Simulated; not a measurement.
# Single-point calculation of Al₃Cu

Al₃Cu (Pm-3m, 4 atoms in the cell), computed with DFT PBEsol, scalar-relativistic, plane waves, PAW, no spin polarisation.

The structure derives from a Materials Project entry.

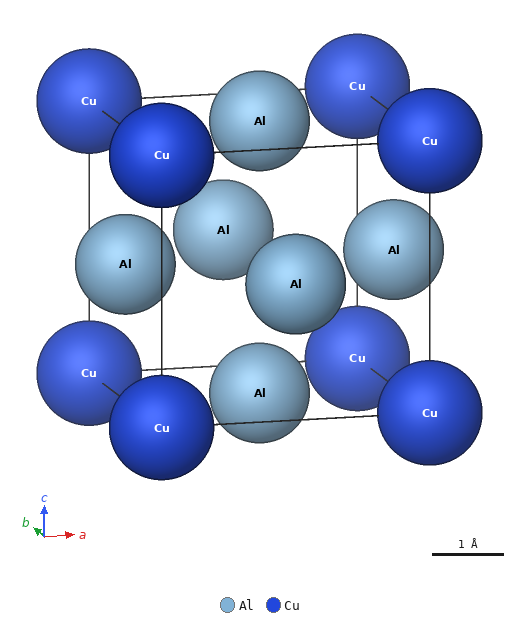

Figure 1. The structure (spheres-only view of the cell of the calculation, seen slightly off an axis). An atom can appear more than once, as a periodic image.

Input
```yaml
crystal:
  lattice:
    - [3.924151, 0.0, 0.0]
    - [0.0, 3.924151, 0.0]
    - [0.0, 0.0, 3.924151]
  atoms:
    - { symbol: Al, position: [0.0, 0.5, 0.5] }
    - { symbol: Al, position: [0.5, 0.0, 0.5] }
    - { symbol: Al, position: [0.5, 0.5, 0.0] }
    - { symbol: Cu, position: [0.0, 0.0, 0.0] }
basis:
  ecutwfc: 420
kpoints:
  mp_grid: { grid: [6, 6, 6] }
hamiltonian:
  xc: pbesol
scf:
  occupations: { method: gaussian, width: 0.1 }
output:
  forces: true
  stress: true
  eigenvalues: true
```

Machine: 2 threads of Intel Xeon (Sapphire Rapids), 32 GiB of memory available, shared host.

Run as:
```bash
dft run input.yaml --threads 2 --pin off --max-ram 5120MiB --backend cpu --events-out ev --progress --plain --runs-dir out
```

Log
```
Engine: dft, x86_64-unknown-linux-gnu
Pseudopotentials: kind: paw
Pseudopotential: Al, paw, valence charge 3, recommended cutoff 420 eV (normal), Al.paw
Pseudopotential: Cu, paw, valence charge 19, recommended cutoff 420 eV (normal), Cu.paw
Functional definition: PBEsol
  exchange = pbesol_x
  correlation = pbesol_c
Crystal: 4 atoms, lattice volume = 60.428 Å³
Basis set: ecut = 420 eV, 1189 PW (Γ), exchange–correlation on 54×54×54 points (8 copies of the dense FFT grid, shifted against one another)
Bands: 18, of which v1, the nominal top of the filled ones, is band 14 counted from 1 (13 counted from 0)
Symmetry: 48 space group operations
Space group: Pm-3m (ITA 221), of the structure as read, at distance tolerance 3.9e-5 Å
k-points: 20 of 216
Non-local potential: Al, projectors of the file, l = 0: 2, l = 1: 2, l = 2: 1
Non-local potential: Cu, projectors of the file, l = 0: 3, l = 1: 2, l = 2: 3, l = 3: 1
PAW form: soft (Blöchl's): semilocal exchange-correlation on the pseudo side does not see the compensation charge
PAW frozen core: Al, regenerated for the run's functional, and the local potential with it (the file was generated under x = pbe(κ = 0.804, μ = 0.2195149727645171), c = pbe(β = 0.06672455060314922))
PAW frozen core: Cu, regenerated for the run's functional, and the local potential with it (the file was generated under x = pbe(κ = 0.804, μ = 0.2195149727645171), c = pbe(β = 0.06672455060314922))
PAW one-centre angular grid: Al, 110 points (default); XC on 64 Gauss nodes
PAW one-centre angular grid: Cu, 590 points (default); XC on 64 Gauss nodes
Initial density: superposition of atomic densities (neutral atoms: chi_scale 0, normalization atom), corrected by the library's trained network
Initial wavefunctions: pseudopotential atomic-orbital guess
Functional: x = pbesol(κ = 0.804, μ = 0.12345679012345678), c = pbesol(β = 0.046)
SCF iter   1: F=—  HF=-8162.501285 eV  |F-HF|=—  |Δ(HF+E_count)|=         —  Δρ=5.12e-3  dr2=6.98e-3  ethr=1.77e-3  ⟨swp⟩=5.8  Hψ=1914  notcnv=0
preconditioner: auto → Resta (q_TF=auto, 2.400 Å⁻¹)  ε∞=11.1  [insulator: Δε(μ)=0.222 eV  Ē_g=6.732 eV  σ=0.100 eV  W_gap=0.74  n_scr=18 (ndim 8)  ℏωp=21.4 eV  f_vac=0.000  D(μ)=2.02/eV (n_scr^D=18)  ε∞_Penn≈11.1]
SCF iter   2: F=—  HF=-8162.499333 eV  |F-HF|=—  |Δ(HF+E_count)|=   1.95e-3  Δρ=9.82e-4  dr2=1.03e-3  ethr=2.49e-5  ⟨swp⟩=2.4  Hψ=766  notcnv=0
SCF iter   3: F=—  HF=-8162.499172 eV  |F-HF|=—  |Δ(HF+E_count)|=   1.60e-4  Δρ=7.11e-4  dr2=3.25e-4  ethr=3.67e-6  ⟨swp⟩=1.6  Hψ=412  notcnv=0
SCF iter   4: F=—  HF=-8162.499087 eV  |F-HF|=—  |Δ(HF+E_count)|=   8.50e-5  Δρ=7.34e-5  dr2=5.63e-6  ethr=1.16e-6  ⟨swp⟩=2.2  Hψ=512  notcnv=0
SCF iter   5: F=—  HF=-8162.499077 eV  |F-HF|=—  |Δ(HF+E_count)|=   1.09e-5  Δρ=2.12e-5  dr2=4.14e-7  ethr=2.01e-8  ⟨swp⟩=2.1  Hψ=519  notcnv=0
SCF iter   6: F=-8162.499076 eV  HF=-8162.499076 eV  |F-HF|=7.74e-9  |Δ(HF+E_count)|=   9.45e-8  Δρ=2.00e-6  dr2=2.16e-9  ethr=3.57e-10  ⟨swp⟩=5.2  Hψ=1478  notcnv=0
SCF 1 converged in 6 iterations: F = -8162.499076 eV  dr2 = 2.16e-9
  greatest PAW one-centre occupation: 1.000 electrons in one spin orbital (limit 2), on the Cu atom at site 3 (counted from 0), in its partial waves of l = 0
SCF converged after 6 iterations
Free energy (F): -8162.499076 eV
Harris-Foulkes:  -8162.499076 eV  (|F-HF|=7.74e-9)
Internal energy: -8162.489100 eV  (E = F + TS)
E sigma→0 (E₀):  -8162.494088 eV
Entropy (-TS):   -0.009976 eV (-2.494 meV/atom)
Fermi energy:    9.941163 eV
--- Per-component energies (eV) ---
  E_band       = -453.879821
  E_kinetic    = 369.223996
  E_local      = -6043.593322  (includes V_loc(G=0)·N_el)
  E_nonlocal   = 421.207572
  E_hartree    = 2730.683878
  E_xc         = -207.498536
  E_vxc        = -203.220106  (∫ρ·V_xc dr)
  E_paw        = -2989.719812  (= ΣΔE_a)
  E_vpaw       = -458.866312  (= ΣTr[D̂ρ^β])
  E_aug_tail   = 0.000257  (compensation charges beyond the density's cutoff)
  E_ewald      = -2443.056752
  E_core_change = 0.263619  (= ΣΔE_core)
  E_smearing   = -0.009976  (= −TS)
  E_closure    = 0.000000  (closes the sum)
  Σ components = -8162.499076   (vs F -8162.499076, Δ=0.00e0)
--- Forces (eV/Å), atoms counted from 1 ---
  atom   1  Al     0.00000000     0.00000000    -0.00000000
  atom   2  Al     0.00000000    -0.00000000    -0.00000000
  atom   3  Al     0.00000000    -0.00000000     0.00000000
  atom   4  Cu     0.00000000     0.00000000    -0.00000000
  max |Σ_I F_I| component: 2.59e-30 eV/Å
--- Stress (GPa, compression-positive) ---
       -2.577870       0.000000       0.000000
        0.000000      -2.577870       0.000000
        0.000000       0.000000      -2.577870
  P = ⅓ Tr σ = -2.5779 GPa (-25.779 kbar)
--- Band table (eV; the first three rows and the last of 20) ---
  k-point 0: bands = ["-103.0982", "-60.6159", "-60.6159", "-60.6159", "-1.2202", "5.6499", "5.6499", "6.3753", "6.3753", "6.3753", "7.5099", "7.5099", "7.5099", "9.3182", "10.3481", "10.3481", "16.2393", "16.2393"]
  k-point 1: bands = ["-103.0982", "-60.6159", "-60.6159", "-60.6159", "-0.9527", "4.9225", "5.7081", "6.2316", "6.2316", "6.3836", "6.5593", "7.8991", "7.8991", "9.8186", "10.5013", "12.1910", "14.1448", "14.1448"]
  k-point 2: bands = ["-103.0982", "-60.6160", "-60.6159", "-60.6159", "-0.1598", "2.9666", "5.8275", "6.0468", "6.0468", "6.4001", "6.5072", "8.8323", "8.8323", "10.2680", "10.9972", "11.9521", "11.9521", "13.4136"]
  k-point 19: bands = ["-103.0982", "-60.6160", "-60.6160", "-60.6160", "4.6326", "4.6326", "4.6326", "4.9862", "5.9505", "5.9505", "5.9505", "6.5842", "6.5842", "7.4266", "8.0153", "8.0153", "8.0153", "21.9312"]
```

Results in brief

```csv
quantity,value
outcome,converged
space group (tolerance 0.01 Å),Pm-3m (221)
electrons treated,28
free energy,−8162.4991 eV
Fermi energy,9.941 eV
gap on the k-point mesh,none (metallic)
pressure,−2.58 GPa
largest force (length of the vector),under 0.001 eV/Å
wall time,1.8 s (CPU time 2.3 s)
peak memory,0.38 GiB
```
